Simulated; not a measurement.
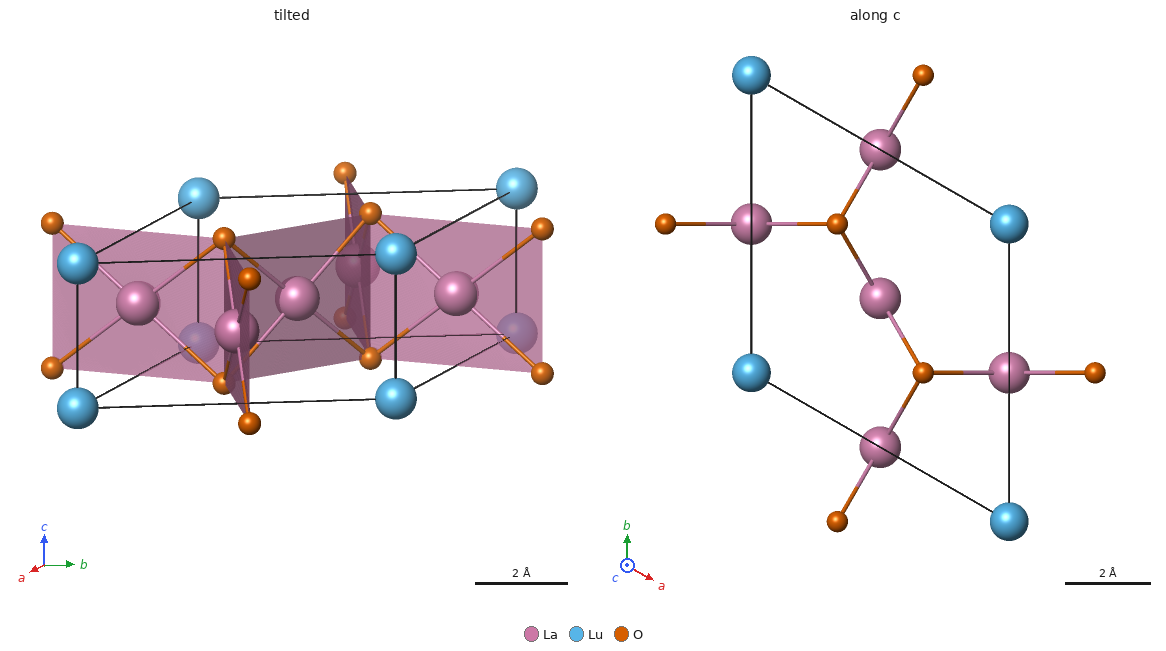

We look at a polyhedral model of the crystal slightly off an axis and along the c axis. The conventional unit cell is outlined; an atom on or near a face, edge or corner is repeated at each equivalent position. A few atoms beyond the faces are included. Cell: a = 7.04 Å, b = 7.04 Å, c = 3.25 Å, α = 90.00°, β = 90.00°, γ = 120.00°.

Origin of the cell: a structure type filled with these elements by a generator (whether the compound takes this form wasn't checked). Earlier steps of the study, as a rule a relaxation of our own, may have changed the cell and positions, so they can lie some per cent off the listed ones. It was run through an electronic-structure code as a DFT input.

### What structure is drawn here?

The stoichiometry is La₃LuO₂. The atoms follow space group P6/mmm (No. 191); the Bravais lattice is primitive hexagonal. This arrangement goes by the name CeCo₃B₂ type. Counting shared atoms by their share gives 3 La, 1 Lu, 2 O, or 6 atoms. The polyhedra are LaO4 squares; they share corners and edges. The neighbours of La are four O in a distorted square planar arrangement at about 2.6 Å. Around each O lie six La in a trigonal prismatic arrangement at about 2.6 Å.

Level of theory and settings: DFT PBE, scalar-relativistic, plane waves, PAW, a plane-wave cutoff of 420 eV, Brillouin-zone sampling on a 6×6×12 mesh, Gaussian smearing of 0.1 eV, no spin polarisation.

### Is the electronic structure metallic or gapped?

A metal: bands cross the Fermi level.

### State the Bader charges by element.

La +1.00 e; Lu -0.19 e; O -1.41 e.

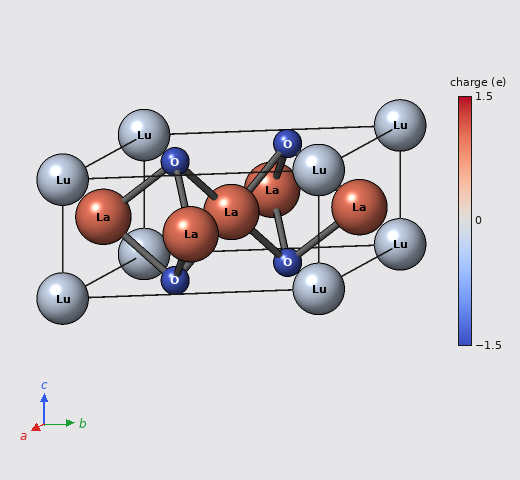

The atoms coloured by those charges. The run's cell of 6 atoms is drawn.

### Has the structure come to rest?

Yes. All forces vanish to within 0.01 eV/Å. The pressure is 0.0 GPa, close to zero.

The PBE single point behind this (6 atoms in its input) needed 3.9 min of wall time on one thread of AMD EPYC (Zen 3), with a peak memory of 0.81 GiB. Command: `dft run input.yaml --threads 1 --pin off --max-ram 2560MiB --backend cpu --events-out ev --progress --plain --runs-dir out`. The host was shared, and the program was a development build.
